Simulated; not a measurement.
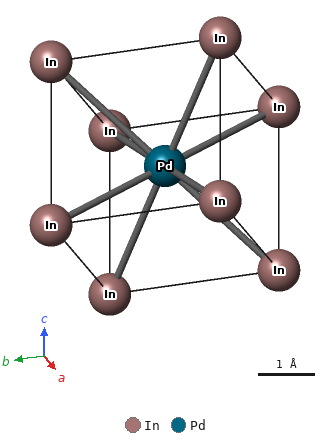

The structure as given in the input (ball-and-stick view of the cell of the calculation, seen at an oblique angle). Near neighbours in the crystal (not all of them lie inside the picture): In has 8 Pd at 2.81 Å; Pd has 8 In at 2.81 Å.

Run report: InPd, single-point calculation

InPd (Pm-3m, 2 atoms in the cell), computed with DFT, PBEsol, paw_fr, spin-orbit coupling.

The structure derives from a Materials Project entry.

**Input file**
```yaml
crystal:
  lattice:
    - [3.24871087715, 0.0, 0.0]
    - [0.0, 3.24871087715, 0.0]
    - [0.0, 0.0, 3.24871087715]
  atoms:
    - { symbol: In, position: [0.0, 0.0, 0.0] }
    - { symbol: Pd, position: [0.5, 0.5, 0.5] }
kpoints:
  mp_grid: { grid: [10, 10, 10] }
scf:
  occupations: { method: fermi_dirac, width: 0.1 }
hamiltonian:
  xc: pbesol
  pseudopotentials: { kind: paw_fr }
magnetization:
  noncollinear: true
  spin_orbit: true
output:
  forces: true
  stress: true
  eigenvalues: true
  eigenstates:
    nscf_kmesh: { grid: [14, 14, 14] }
    de_dk: true
    e_range: [-14, 14]
checkpoint:
  write: ck
  write_wavefunctions: false
basis:
  ecutwfc: "550 eV"
```

Run on 1 thread of Arm Neoverse V2, 112 GiB of memory available, shared host.

Launched with:
```bash
dft run input.yaml --threads 1 --pin off --max-ram 3072MiB --backend cpu --events-out ev --progress --plain --runs-dir out
```

**The program's output**
```
Engine: dft, aarch64-unknown-linux-gnu
Pseudopotentials: kind: paw_fr
Pseudopotential: In, paw_fr, valence charge 13, recommended cutoff 420 eV (normal), In.paw#standard-fr
Pseudopotential: Pd, paw_fr, valence charge 18, recommended cutoff 420 eV (normal), Pd.paw#standard-fr
Functional definition: PBEsol
  exchange = pbesol_x
  correlation = pbesol_c
non-collinear run that drives no moment, with spin-orbit: no starting moment large enough to seed its density (crystal.atoms[].spin), no starting occupations that ask for one, no magnetisation constraint and no magnetic field, so the semilocal B_xc is pinned to zero
Crystal: 2 atoms, lattice volume = 34.287 Å³
Basis set: ecut = 550 eV, 1021 PW (Γ), exchange–correlation on 50×50×50 points (8 copies of the dense FFT grid, shifted against one another)
Bands: 40, of which v1, the nominal top of the filled ones, is band 31 counted from 1 (30 counted from 0)
Symmetry: 48 space group operations + 48 with time reversal
Magnetic group: BNS 221.93 (UNI 1595), of the structure as read, at distance tolerance 3.2e-5 Å
k-points: 56 of 1000
Projection manifold: j_resolved (fully-relativistic pseudo-atomic orbitals)
Non-local potential: In, projectors of the file, l = 0: 2, l = 1: 4, l = 2: 4, l = 3: 4
Non-local potential: Pd, projectors of the file, l = 0: 2, l = 1: 4, l = 2: 4, l = 3: 2
PAW form: soft (Blöchl's): semilocal exchange-correlation on the pseudo side does not see the compensation charge
PAW frozen core: In, regenerated for the run's functional, and the local potential with it (the file was generated under x = pbe(κ = 0.804, μ = 0.2195149727645171), c = pbe(β = 0.06672455060314922))
PAW frozen core: Pd, regenerated for the run's functional, and the local potential with it (the file was generated under x = pbe(κ = 0.804, μ = 0.2195149727645171), c = pbe(β = 0.06672455060314922))
PAW one-centre angular grid: In, 590 points (default); XC on 64 Gauss nodes
PAW one-centre angular grid: Pd, 590 points (default); XC on 64 Gauss nodes
Initial density: superposition of atomic densities (chi_scale 0.1, normalization cell, long waves kept (reshape's long-wave potential 0.00 eV rms))
Initial wavefunctions: pseudopotential atomic-orbital guess
Functional: x = pbesol(κ = 0.804, μ = 0.12345679012345678), c = pbesol(β = 0.046)
SCF iter   1: F=—  HF=-12440.722232 eV  |F-HF|=—  |Δ(HF+E_count)|=         —  Δρ=2.05e-1  dr2=2.02e1  dr2_m=0.00e0 (ungated)  ethr=3.10e-3  |M|=0.00e0 ∫|m|=0.00e0 μB  |m|>n=0.0e0 m-floor=0.0e0 τ_xc=0.0e0  β_m=0.30  ⟨swp⟩=8.3  Hψ=5632  notcnv=0  defer=4
preconditioner: auto → none  [metal: Δε(μ)=0.025 eV  Ē_g=14.586 eV  σ=0.100 eV  W_gap=0.06  n_scr=6 (ndim 8)  ℏωp=30.4 eV  f_vac=0.000  D(μ)=1.89/eV (n_scr^D=18)  sad-step TF]
SCF iter   2: F=—  HF=-12437.601537 eV  |F-HF|=—  |Δ(HF+E_count)|=    3.12e0  Δρ=7.54e-2  dr2=2.85e0  dr2_m=0.00e0 (ungated)  ethr=3.10e-3  |M|=0.00e0 ∫|m|=0.00e0 μB  |m|>n=0.0e0 m-floor=0.0e0 τ_xc=0.0e0  β_m=0.38  ⟨swp⟩=3.0  Hψ=2528  notcnv=0  defer=102
SCF iter   3: F=—  HF=-12437.039480 eV  |F-HF|=—  |Δ(HF+E_count)|=   5.62e-1  Δρ=2.25e-2  dr2=8.69e-2  dr2_m=0.00e0 (ungated)  ethr=3.10e-3  |M|=0.00e0 ∫|m|=0.00e0 μB  |m|>n=0.0e0 m-floor=0.0e0 τ_xc=0.0e0  β_m=0.66  ⟨swp⟩=2.4  Hψ=1807  notcnv=0  defer=126
SCF iter   4: F=—  HF=-12437.041603 eV  |F-HF|=—  |Δ(HF+E_count)|=   2.12e-3  Δρ=7.08e-3  dr2=3.17e-2  dr2_m=0.00e0 (ungated)  ethr=2.80e-4  |M|=0.00e0 ∫|m|=0.00e0 μB  |m|>n=0.0e0 m-floor=0.0e0 τ_xc=0.0e0  β_m=0.58  ⟨swp⟩=2.0  Hψ=2265  notcnv=0  defer=142
SCF iter   5: F=—  HF=-12437.034143 eV  |F-HF|=—  |Δ(HF+E_count)|=   7.46e-3  Δρ=2.26e-3  dr2=2.52e-3  dr2_m=0.00e0 (ungated)  ethr=1.02e-4  |M|=0.00e0 ∫|m|=0.00e0 μB  |m|>n=0.0e0 m-floor=0.0e0 τ_xc=0.0e0  β_m=0.77  ⟨swp⟩=1.9  Hψ=1431  notcnv=0  defer=144
SCF iter   6: F=—  HF=-12437.033691 eV  |F-HF|=—  |Δ(HF+E_count)|=   4.52e-4  Δρ=4.79e-4  dr2=7.26e-5  dr2_m=0.00e0 (ungated)  ethr=8.14e-6  |M|=0.00e0 ∫|m|=0.00e0 μB  |m|>n=0.0e0 m-floor=0.0e0 τ_xc=0.0e0  β_m=0.70  ⟨swp⟩=2.3  Hψ=1508  notcnv=0  defer=144
SCF iter   7: F=—  HF=-12437.033661 eV  |F-HF|=—  |Δ(HF+E_count)|=   3.00e-5  Δρ=3.05e-5  dr2=1.97e-7  dr2_m=0.00e0 (ungated)  ethr=2.34e-7  |M|=0.00e0 ∫|m|=0.00e0 μB  |m|>n=0.0e0 m-floor=0.0e0 τ_xc=0.0e0  β_m=0.85  ⟨swp⟩=2.0  Hψ=1593  notcnv=0  defer=144
SCF iter   8: F=—  HF=-12437.033663 eV  |F-HF|=—  |Δ(HF+E_count)|=   2.66e-6  Δρ=1.35e-5  dr2=1.05e-7  dr2_m=0.00e0 (ungated)  ethr=6.35e-10  |M|=0.00e0 ∫|m|=0.00e0 μB  |m|>n=0.0e0 m-floor=0.0e0 τ_xc=0.0e0  β_m=0.73  ⟨swp⟩=2.1  Hψ=1445  notcnv=0  defer=144
SCF iter   9: F=—  HF=-12437.033663 eV  |F-HF|=—  |Δ(HF+E_count)|=   2.26e-8  Δρ=3.13e-6  dr2=6.25e-9  dr2_m=0.00e0 (ungated)  ethr=3.40e-10  |M|=0.00e0 ∫|m|=0.00e0 μB  |m|>n=0.0e0 m-floor=0.0e0 τ_xc=0.0e0  β_m=0.87  ⟨swp⟩=2.2  Hψ=1286  notcnv=0  defer=144
SCF iter  10: F=—  HF=-12437.033663 eV  |F-HF|=—  |Δ(HF+E_count)|=   1.54e-9  Δρ=5.17e-7  dr2=1.53e-10  dr2_m=0.00e0 (ungated)  ethr=2.02e-11  |M|=0.00e0 ∫|m|=0.00e0 μB  |m|>n=0.0e0 m-floor=0.0e0 τ_xc=0.0e0  β_m=0.82  ⟨swp⟩=2.3  Hψ=1416  notcnv=0  defer=144
SCF iter  11: F=-12437.033663 eV  HF=-12437.033663 eV  |F-HF|=5.46e-12  |Δ(HF+E_count)|=  9.82e-11  Δρ=4.48e-8  dr2=1.08e-12  dr2_m=0.00e0 (ungated)  ethr=1.00e-12  |M|=0.00e0 ∫|m|=0.00e0 μB  |m|>n=0.0e0 m-floor=0.0e0 τ_xc=0.0e0  ⟨swp⟩=11.5  Hψ=5686  notcnv=0
SCF 1 converged in 11 iterations: F = -12437.033663 eV  dr2 = 1.08e-12
  greatest PAW one-centre occupation: 0.999 electrons in one spin orbital (limit 2), on the Pd atom at site 1 (counted from 0), in its partial waves of l = 0
```

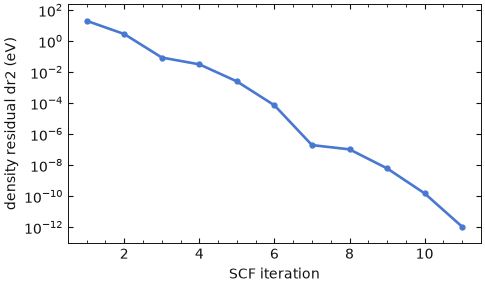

Convergence of the self-consistent field: density residual dr2 against the SCF iteration. The residual falls at every step.

```
NSCF: frozen V_eff on 120 k-points
SCF converged after 11 iterations
Magnetization: |M| = 0.0000 μB,  M = (+0.0000, +0.0000, +0.0000) μB
Absolute magnetization: 0.0000 μB (∫|m|)
  site 0: m = (+0.0000, +0.0000, +0.0000) μB, |m| = 0.0000 μB  (R = 1.16 Å)
  site 1: m = (+0.0000, +0.0000, +0.0000) μB, |m| = 0.0000 μB  (R = 1.16 Å)
Free energy (F): -12437.033663 eV
Harris-Foulkes:  -12437.033663 eV  (|F-HF|=5.46e-12)
Internal energy: -12437.009619 eV  (E = F + TS)
E sigma→0 (E₀):  -12437.021641 eV
Entropy (-TS):   -0.024044 eV (-12.022 meV/atom)
Fermi energy:    17.138079 eV
--- Per-component energies (eV) ---
  E_band       = -136.852508
  E_kinetic    = 761.159808
  E_local      = -2857.621718  (includes V_loc(G=0)·N_el)
  E_nonlocal   = 587.165722
  E_hartree    = 1160.435174
  E_xc         = -382.381632
  E_vxc        = -312.757635  (∫ρ·V_xc dr)
  E_paw        = -7774.547831  (= ΣΔE_a)
  E_vpaw       = -635.669043  (= ΣTr[D̂ρ^β])
  E_aug_tail   = 0.000059  (compensation charges beyond the density's cutoff)
  E_ewald      = -3931.762654
  E_core_change = 0.543453  (= ΣΔE_core)
  E_smearing   = -0.024044  (= −TS)
  E_closure    = 0.000000  (closes the sum)
  Σ components = -12437.033663   (vs F -12437.033663, Δ=0.00e0)
--- Forces (eV/Å), atoms counted from 1 ---
  atom   1  In     0.00000000    -0.00000000    -0.00000000
  atom   2  Pd     0.00000000     0.00000000    -0.00000000
  max |Σ_I F_I| component: 3.16e-30 eV/Å
--- Stress (GPa, compression-positive) ---
       -0.132504       0.000000       0.000000
        0.000000      -0.132504       0.000000
        0.000000       0.000000      -0.132504
  P = ⅓ Tr σ = -0.1325 GPa (-1.325 kbar)
--- Band table (eV; the first three rows and the last of 56) ---
  k-point 0: bands = ["-67.4807", "-67.4807", "-36.3606", "-36.3606", "-31.8701", "-31.8701", "-31.8701", "-31.8701", "1.8275", "1.8275", "1.8275", "1.8275", "2.6891", "2.6891", "2.6891", "2.6891", "2.9108", "2.9108", "6.7567", "6.7567", "13.0798", "13.0798", "13.0798", "13.0798", "14.6294", "14.6294", "14.6294", "14.6294", "14.9106", "14.9106", "20.7303", "20.7303", "21.4878", "21.4878", "21.4878", "21.4878", "26.6667", "26.6667", "27.7774", "27.7774"]
  k-point 1: bands = ["-67.4806", "-67.4806", "-36.3613", "-36.3613", "-31.8725", "-31.8725", "-31.8698", "-31.8698", "1.8307", "1.8307", "1.8464", "1.8464", "2.6906", "2.6906", "2.6955", "2.6955", "2.9047", "2.9047", "6.9188", "6.9188", "13.0790", "13.0790", "13.1051", "13.1051", "14.5044", "14.5044", "14.5744", "14.5744", "14.8346", "14.8346", "20.1169", "20.1169", "21.3831", "21.3831", "21.8153", "21.8153", "27.0307", "27.0307", "27.7112", "27.7112"]
  k-point 2: bands = ["-67.4801", "-67.4801", "-36.3633", "-36.3633", "-31.8790", "-31.8790", "-31.8691", "-31.8691", "1.8391", "1.8391", "1.8900", "1.8900", "2.6933", "2.6933", "2.7180", "2.7180", "2.8904", "2.8904", "7.4031", "7.4031", "13.0765", "13.0765", "13.1100", "13.1100", "14.2083", "14.2083", "14.3588", "14.3588", "14.7402", "14.7402", "18.3315", "18.3315", "22.2145", "22.2145", "22.7163", "22.7163", "27.1513", "27.1513", "27.5281", "27.5281"]
  k-point 55: bands = ["-67.4756", "-67.4756", "-36.3828", "-36.3828", "-31.9027", "-31.9027", "-31.9027", "-31.9027", "1.9117", "1.9117", "1.9117", "1.9117", "2.5949", "2.5949", "2.9954", "2.9954", "2.9954", "2.9954", "11.9933", "11.9933", "11.9933", "11.9933", "12.0145", "12.0145", "15.3494", "15.3494", "15.3494", "15.3494", "17.0135", "17.0135", "20.5771", "20.5771", "20.9442", "20.9442", "20.9442", "20.9442", "21.3444", "21.3444", "21.5970", "21.5970"]
--- Fermi surface from the table of eigenstates, both spin states counted (twice the sheets' area in a run without spin) ---
  How far the three rows differ hints at the mesh's error and does not bound it.
  reading                E - E_F (eV)   area (Å⁻²)  resistivity times mean free path along x, y, z (Ω·m²), under one mean free path over the surface
  by tetrahedra               -0.0534       34.611  8.8330e-16  8.8330e-16  8.8330e-16
  by the states' slopes       -0.0591       32.630  9.3691e-16  9.3691e-16  9.3691e-16
  on every second point       -0.0576       33.787  9.0482e-16  9.0482e-16  9.0482e-16
```

**Summary**

- outcome: converged
- space group (tolerance 0.01 Å): Pm-3m (221)
- electrons treated: 31
- free energy: −12437.0337 eV
- Fermi energy: 17.138 eV
- net moment of the cell: 0.00 μB
- integrated absolute moment: 0.00 μB
- pressure: −0.13 GPa
- largest force (length of the vector): under 0.001 eV/Å
- wall time: 79 s
- peak memory: 0.52 GiB

**Notes**

Settings chosen away from the usual ones: basis.ecutwfc = "550 eV".
